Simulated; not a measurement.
NiO2: geometry relaxation (part 1 of 3)

The run: geometry relaxation of NiO2 (slab, 6 atoms in the cell). Method and program: DFT PBE+D3(BJ), scalar-relativistic, plane waves, PAW, no spin polarisation.

The structure derives from an entry of the Crystallography Open Database. The input holds or restrains some coordinates. Forces given for the steps count only the free coordinates. It belongs to a series of runs on one base structure; here: bilayer, upper layer shifted by (0, 0).

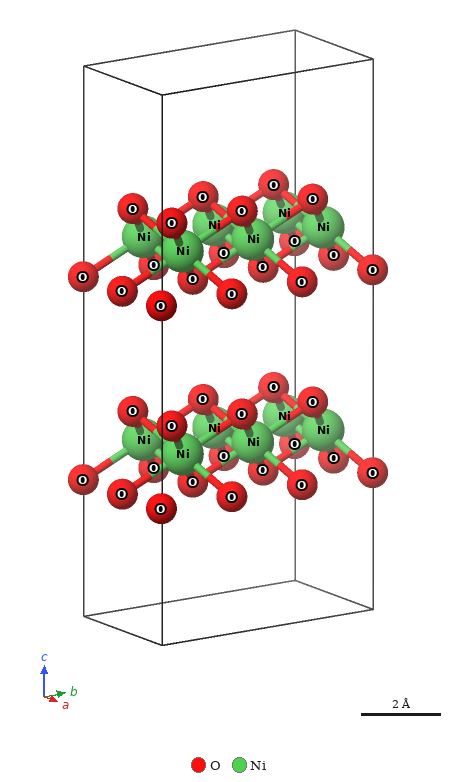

*The starting structure (ball-and-stick view of the 2 × 3 repeat of the cell, with the vacuum cut short, seen slightly off an axis). An atom can appear more than once, as a periodic image.*

Near neighbours in the periodic cell (some may lie outside the picture): O has 3 Ni at 1.88 Å; Ni has 6 O at 1.88 Å.

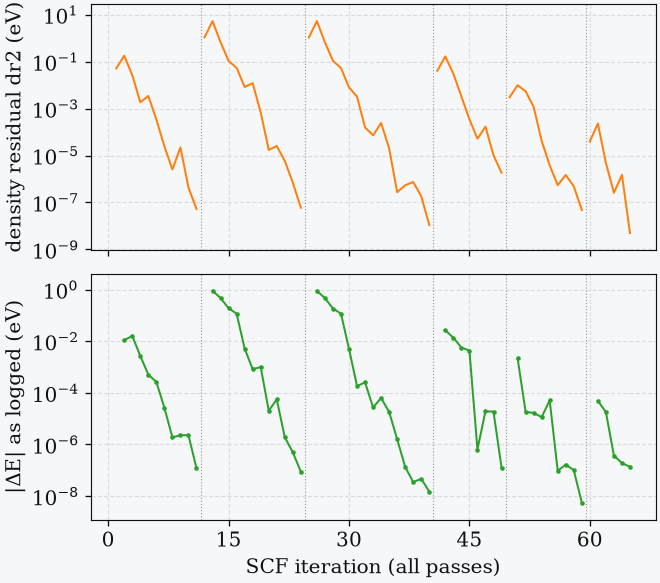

*Convergence of the self-consistent field: density residual dr2 and size of the energy change against the SCF iteration. The dotted lines part the SCF passes of the relaxation: geometry steps, rejected trials and re-solves on a re-selected basis.*

The 6 passes take 6 to 16 iterations each, 65 in all.

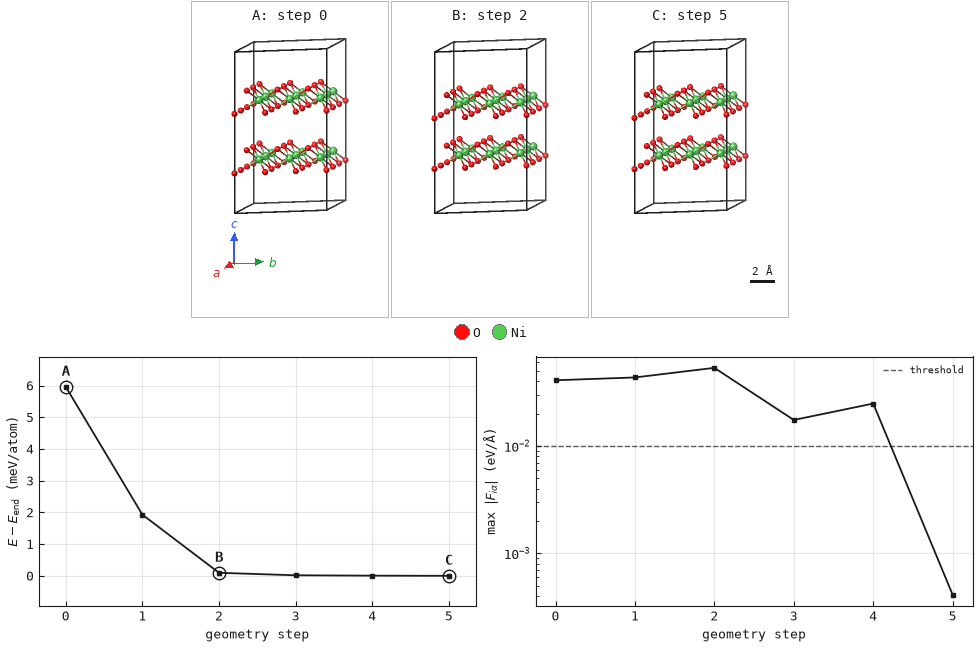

*Frames of the restrained relaxation (ball-and-stick view of the 3 × 3 repeat of the cell, with the vacuum cut short, seen slightly off an axis) above the curves, on which the letters mark them (the first geometry is step 0 here and step 1 in the log).*

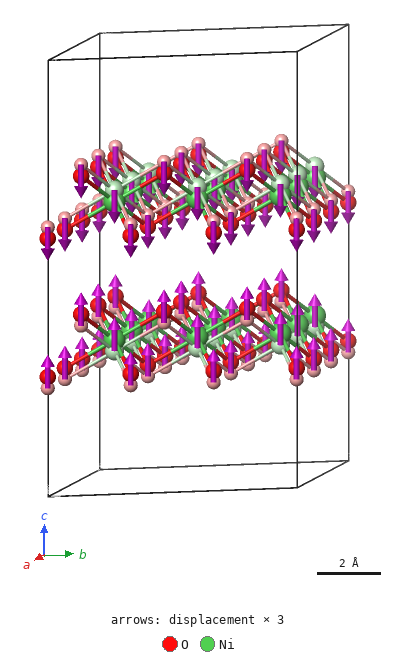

*Start (faint) and end (solid) with the displacements as pink arrows, magnified 3 times (ball-and-stick view of the 3 × 3 repeat of the cell, with the vacuum cut short, seen slightly off an axis).*

The largest moves, 0.36 Å, are those of O1, Ni2, O3, O4, Ni5 and O6. Largest moves by element: Ni 0.36 Å, O 0.36 Å. The cell stays as it was. The energy falls by 6.0 meV per atom in 5 geometry steps. The largest force component goes from 0.041 to 0.00041 eV/Å. (Atoms are counted from 1 in the order of the input.)

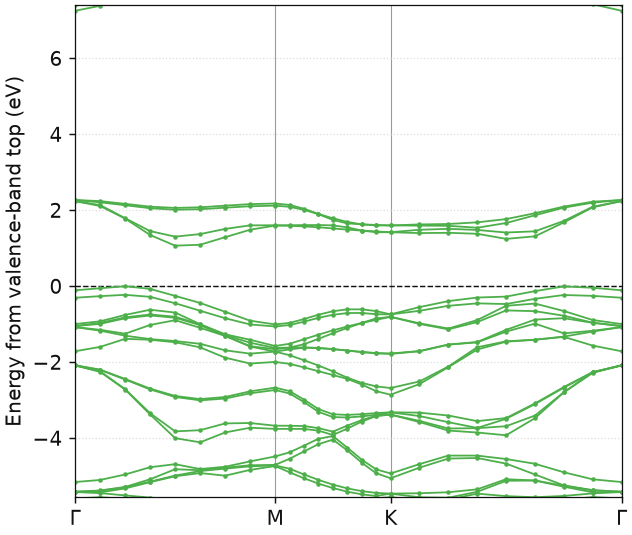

*Band structure along Γ–M–K–Γ, with energies from the valence-band top.*

There is a gap of 1.07 eV on this path, indirect, from between Γ and M to between Γ and M.

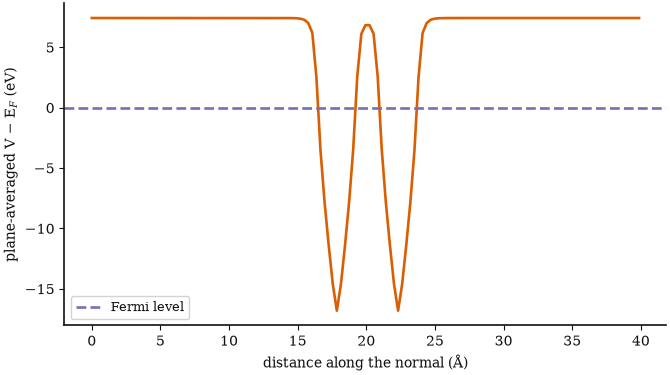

*Plane average of the electrostatic potential energy of an electron across the cell, from the Fermi level.*

The vacuum level lies 7.43 eV above the Fermi level.

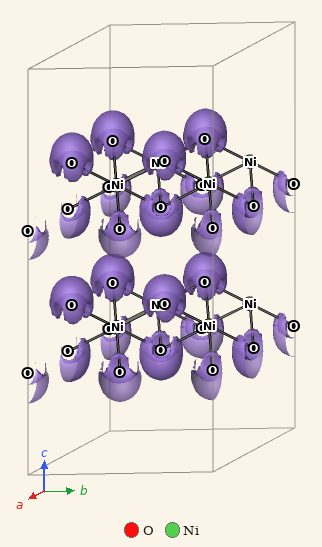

*Isosurface of the ELF at 0.8 (purple), seen slightly off an axis. Only the valence region is drawn (cores and ρ < 0.01 e/Å³ removed). Sticks mark near contacts.*

Profiles from the grid: Ni–O (1.88 Å): the ELF is about 0.30 at the midpoint. Core electrons are frozen (PAW), so the fields are smoothed inside the atomic spheres.

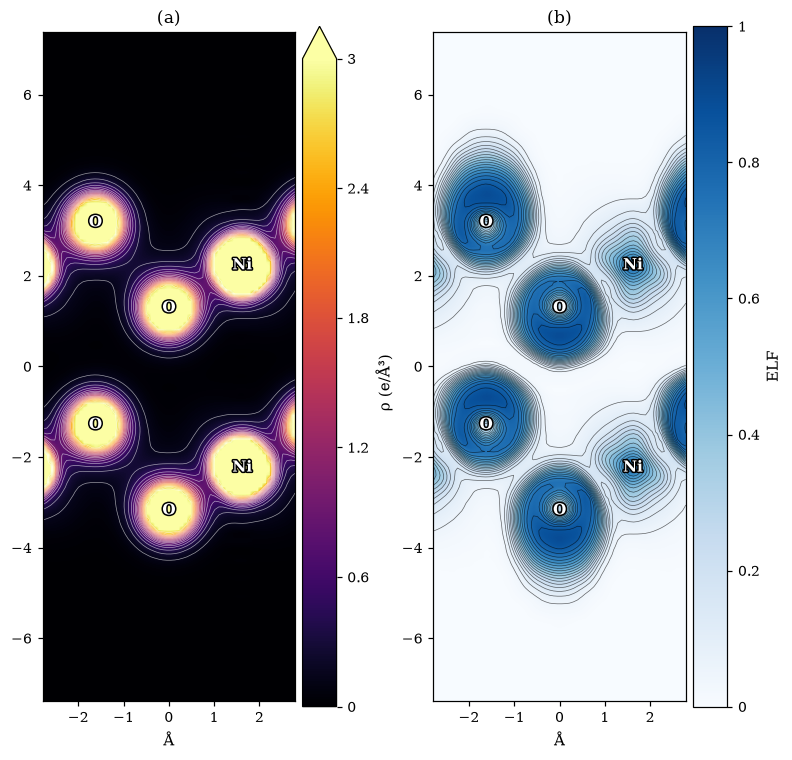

*(a) valence pseudo-density; (b) ELF on the (110) plane of the calculation cell, a cut from vacuum to vacuum.*

Ni–O (1.88 Å): ρ at the midpoint is about 0.81 e/Å³; the ELF is about 0.30 at the midpoint. The density dies away to nearly zero in the vacuum. The strong features right at Ni lie inside the PAW spheres (semicore, d or f shells) and say nothing about bonding.

The input that produced these results follows, with the program's output.

### The input
```yaml
crystal:
  lattice:
    - [2.8111734428, 0.0, 0.0]
    - [-1.4055867214, 2.4345350411, 0.0]
    - [0.0, 0.0, 40.1647313074]
  atoms:
    - { symbol: O, position: [0.9966341221, 0.9932682442, 0.4118335238] }
    - { symbol: Ni, position: [0.329965653, 0.659931306, 0.4353763531] }
    - { symbol: O, position: [0.6632971839, 0.3265943677, 0.4589191824] }
    - { symbol: O, position: [0.9966341221, 0.9932682442, 0.5410808176] }
    - { symbol: Ni, position: [0.329965653, 0.659931306, 0.5646236469] }
    - { symbol: O, position: [0.6632971839, 0.3265943677, 0.5881664762] }
  periodic: [true, true, false]
basis:
  ecutwfc: 420
kpoints:
  mp_grid: { grid: [12, 12, 1] }
  band_path:
    path:
      - [0, 0, 0]
      - [0.5, 0, 0]
      - [0.3333333333333, 0.3333333333333, 0]
      - [0, 0, 0]
    npoints: 8
hamiltonian:
  xc: pbe
  dispersion: d3bj
scf:
  occupations: { method: gaussian, width: 0.02 }
output:
  forces: true
  stress: true
  eigenvalues: true
  write_density: true
  write_potential: true
  elf: true
  volumetric_format: npy
relax:
  adjacent_minimum: "off"
  f_tol: 0.01
  max_steps: 50
  constraints: [{ sites: [0, 3], fix: xy }]
```

Run as:
```bash
dft run input.yaml --threads 4 --pin off --max-ram 10240MiB --backend cpu --events-out ev --progress --plain --runs-dir out
```

### The program's output
```
Warning: the atoms were moved onto the symmetric positions of the space group found under crystal.symmetry.tolerance 1.0e-5 (fractional; no operation is sought that the atoms, as they stand in a round, miss by more than twice it, and no atom is moved by as much as it), and the run uses the moved positions. Before a round's move an operation carried an atom to 1.52e-5 Å from where it should land, the largest such distance. Atom 2 (counting from 0) moved farthest, by 8.78e-6 Å; the longest move in fractions of the cell, of whichever atom, is 0.40 of the tolerance, in 1 round. To run the atoms as typed, lower crystal.symmetry.tolerance until the operations that they miss are no longer found, or set crystal.symmetry.detect: false (a key that needs symmetry detection or time reversal refuses this as the deck is read). The positions used, in the order of the run's atom list: position: [0.9966323196666667, 0.9932646393000001, 0.4118335238]; position: [0.329965653, 0.6599313059666667, 0.4353763531]; position: [0.6632989863333334, 0.32659797263333334, 0.4589191824]; position: [0.9966323196666667, 0.9932646393000001, 0.5410808176]; position: [0.329965653, 0.6599313059666667, 0.5646236469]; position: [0.6632989863333334, 0.32659797263333334, 0.5881664762]; The lattice was moved too: crystal.lattice, of which some number shows no typed digit to judge by, misses the space group found at crystal.symmetry.tolerance 1.0e-5 by more than rounding, which is why this is a warning: the operation that it misses by the most changes a squared length by the fraction 8.95e-6, and from 1e-6 on that is taken for a strain and not for rounding. The run uses the lattice that is a stretch of the typed one, with no rotation, onto the one that keeps every operation to a double's rounding (on a very oblique basis the stretch itself rounds by more); the deck's lattice vector that moved farthest moved by 7.26e-6 Å. To run the lattice as typed, set crystal.symmetry.tolerance under 8.94e-6, the least fraction by which an operation that the lattice misses changes a squared length (the same key also sets how far an atom may lie from its image, so lowering it can lose operations that the atoms keep only within it), or set crystal.symmetry.detect: false, as for the atoms. crystal.lattice made exact, in Å and degrees: [[2.8111661827400365, 0.0, 0.0], [-1.4055830913700182, 2.434541328512599, 0.0], [0.0, 0.0, 40.1647313074]]. Pasted over the deck's crystal.lattice, beside positions in fractional coordinates, it runs the same cell (given as lengths and angles, that cell in the form's own orientation, a rigid turn of the misfit's size from the one run here, for which a checkpoint.post_process_only pass over this run's state can be refused: where this run relaxes nothing, give such a pass this deck's own crystal.lattice, as typed; behind a relaxation, as crystal.lattice, the state's own cell, identity.cell in its checkpoint.json), and a matrix so pasted ends this notice, except on a very skew basis of the lattice, where the rounding of the pasted numbers themselves can read as a misfit: the cell is then moved again, and that move is told again. The lattice as run is in this notice's lattice.as_run_ang field (Run.prep()["deck_notices"] in Python, the deck_notice line of an events file, deck_notices of dft run --dry-run=json, or deck_notices in record.json in the deck's checkpoint.write directory).
Warning: crystal.symmetry: narrowed to the stabiliser of the relax constraints — unitary ops 12 → 6; lowered at sites 0, 2, 3, 5 (the operations that carried what is held of a site onto what its image site leaves free; the constrained walk keeps no symmetry that its constraints do not admit)
Warning: output.stress: scf.convergence.dr2_threshold = 1e-7 eV (the SCF's general default) is looser than the 6e-10 eV advised for a printed stress (1e-10 eV for each atom of the cell: 6). What an SCF threshold leaves in a stress goes as its square root, and in the free energy as the threshold itself, and one threshold admits the most on a small cell: of the crystals measured, under no hybrid functional and no lock of the moments, on runs that ended without the residual-converged pass, on stresses that held no estimate of that error, the worst erred by over 100 MPa in a component at 1e-7 eV an atom and by under 5 at 1e-10. Every solve of this run answers to scf.convergence.dr2_threshold, and the tensor of one is reported: a single SCF on the reported geometry and on this run's grids (its basis.xc_grid and basis.ecutrho_ratio typed), with scf.convergence.dr2_threshold at 6e-10 eV or tighter, prints it and tightens no other solve. Else set scf.convergence.dr2_threshold to 6e-10 eV or tighter. The threshold is an SCF's pass mark: one that does not reach it within its budget of iterations ends unconverged, or closes short of it on a stop that the run arms, and scf.convergence.dr2_threshold's page says what that costs each kind of run
Engine: dft, aarch64-unknown-linux-gnu
Pseudopotentials: kind: paw
Pseudopotential: O, paw, valence charge 6, recommended cutoff 420 eV (normal), O.paw
Pseudopotential: Ni, paw, valence charge 18, recommended cutoff 420 eV (normal), Ni.paw
Functional definition: PBE
  parameter kappa = 0.804
  parameter beta = 0.06672455060314922
  exchange = pbe_x(kappa = kappa, mu = beta*pi^2/3)
  correlation = pbe_c(beta = beta)
Crystal: 6 atoms, lattice volume = 274.883 Å³
Basis set: ecut = 420 eV, 5439 PW (Γ), exchange–correlation on 40×40×540 points (8 copies of the dense FFT grid, shifted against one another)
Bands: 36, of which v1, the nominal top of the filled ones, is band 30 counted from 1 (29 counted from 0)
Symmetry: 6 space group operations
k-points: 19 of 144 (time reversal used)
Non-local potential: O, projectors of the file, l = 0: 2, l = 1: 2, l = 2: 1
Non-local potential: Ni, projectors of the file, l = 0: 3, l = 1: 2, l = 2: 3, l = 3: 1
PAW form: soft (Blöchl's): semilocal exchange-correlation on the pseudo side does not see the compensation charge
PAW one-centre angular grid: O, 110 points (default); XC on 64 Gauss nodes
PAW one-centre angular grid: Ni, 590 points (default); XC on 64 Gauss nodes
Initial density: superposition of atomic densities (neutral atoms: chi_scale 0, normalization atom), corrected by the library's trained network
Initial wavefunctions: pseudopotential atomic-orbital guess
Functional: x = pbe(κ = 0.804, μ = 0.2195149727645171), c = pbe(β = 0.06672455060314922)
SCF iter   1: F=—  HF=-13944.244192 eV  |F-HF|=—  |Δ(HF+E_count)|=         —  Δρ=5.55e-3  dr2=5.03e-2  ethr=1.77e-3  ⟨swp⟩=12.8  Hψ=4308  notcnv=0
preconditioner: auto → Resta (q_TF=auto, 2.117 Å⁻¹)  ε∞=3.1  [insulator: Δε(μ)=1.262 eV  Ē_g=10.330 eV  σ=0.020 eV  W_gap=1.00  n_scr=26 (ndim 8)  ℏωp=14.9 eV  f_vac=0.772  D(μ)=0.00/eV (n_scr^D=0)  ε∞_Penn≈3.1  vacuum switching on, ρ_ref=7.7e-3 e/Å³]
SCF iter   2: F=—  HF=-13944.255088 eV  |F-HF|=—  |Δ(HF+E_count)|=   1.09e-2  Δρ=9.20e-3  dr2=1.76e-1  ethr=8.38e-5  ⟨swp⟩=3.6  Hψ=1885  notcnv=0  defer=38
SCF iter   3: F=—  HF=-13944.239120 eV  |F-HF|=—  |Δ(HF+E_count)|=   1.60e-2  Δρ=3.50e-3  dr2=2.63e-2  ethr=8.38e-5  ⟨swp⟩=3.2  Hψ=1347  notcnv=0  defer=38
SCF iter   4: F=—  HF=-13944.236450 eV  |F-HF|=—  |Δ(HF+E_count)|=   2.67e-3  Δρ=9.54e-4  dr2=1.85e-3  ethr=4.38e-5  ⟨swp⟩=2.6  Hψ=1032  notcnv=0  defer=38
SCF iter   5: F=—  HF=-13944.236957 eV  |F-HF|=—  |Δ(HF+E_count)|=   5.07e-4  Δρ=9.73e-4  dr2=3.43e-3  ethr=3.08e-6  ⟨swp⟩=3.5  Hψ=1562  notcnv=0  defer=38
SCF iter   6: F=—  HF=-13944.236693 eV  |F-HF|=—  |Δ(HF+E_count)|=   2.64e-4  Δρ=4.20e-4  dr2=3.44e-4  ethr=3.08e-6  ⟨swp⟩=1.6  Hψ=711  notcnv=0  defer=38
SCF iter   7: F=—  HF=-13944.236666 eV  |F-HF|=—  |Δ(HF+E_count)|=   2.62e-5  Δρ=1.13e-4  dr2=2.45e-5  ethr=5.74e-7  ⟨swp⟩=3.3  Hψ=1344  notcnv=0  defer=38
SCF iter   8: F=—  HF=-13944.236665 eV  |F-HF|=—  |Δ(HF+E_count)|=   1.87e-6  Δρ=3.45e-5  dr2=2.55e-6  ethr=4.09e-8  ⟨swp⟩=3.2  Hψ=1421  notcnv=0  defer=38
SCF iter   9: F=—  HF=-13944.236667 eV  |F-HF|=—  |Δ(HF+E_count)|=   2.28e-6  Δρ=1.02e-4  dr2=2.21e-5  ethr=4.17e-9  ⟨swp⟩=32.1  Hψ=9305  notcnv=0  recentre
iter 10 did not close the SCF: its close was put off until two iterations running show no level that it waits for move by more than its bar (scf_convergence_deferred on its scf_iter line)
SCF iter  10: F=-13944.236664 eV  HF=-13944.236665 eV  |F-HF|=1.51e-7  |Δ(HF+E_count)|=   2.28e-6  Δρ=1.33e-5  dr2=4.35e-7  ethr=4.17e-9  ⟨swp⟩=14.5  Hψ=7244  notcnv=0
SCF iter  11: F=-13944.236665 eV  HF=-13944.236665 eV  |F-HF|=1.13e-8  |Δ(HF+E_count)|=   1.19e-7  Δρ=4.78e-6  dr2=5.30e-8  ethr=7.25e-10  ⟨swp⟩=16.0  Hψ=6797  notcnv=0
SCF 1 converged in 11 iterations: F = -13944.236665 eV  dr2 = 5.30e-8
  greatest PAW one-centre occupation: 1.000 electrons in one spin orbital (limit 2), on the Ni atom at site 4 (counted from 0), in its partial waves of l = 0
relax step   1: F+E_penalty+E_count = -13944.23666467 eV  Δ(F+E_penalty+E_count) = +0.000e0 eV  max|allowed force component| = 4.097e-2 eV/Å  Δτ_max = 0.0000 Å  (11 SCF iters, dr2 threshold 2.50e-6 eV, accepted)
Initial density: handed on by an earlier stage of this run
Initial wavefunctions: those handed on with the density
iter 1 solved again at ethr=1.78e-3 eV; its pass at ethr=3.10e-3 eV (dr2=1.07e0 eV) is discarded
```

Run time: the PBE+D3(BJ) relaxation behind this (6 atoms in its input) took 55 s on 4 threads of Arm Neoverse V1, with a peak memory of 0.66 GiB. The host was shared, so the time is rough. The program was a development build.
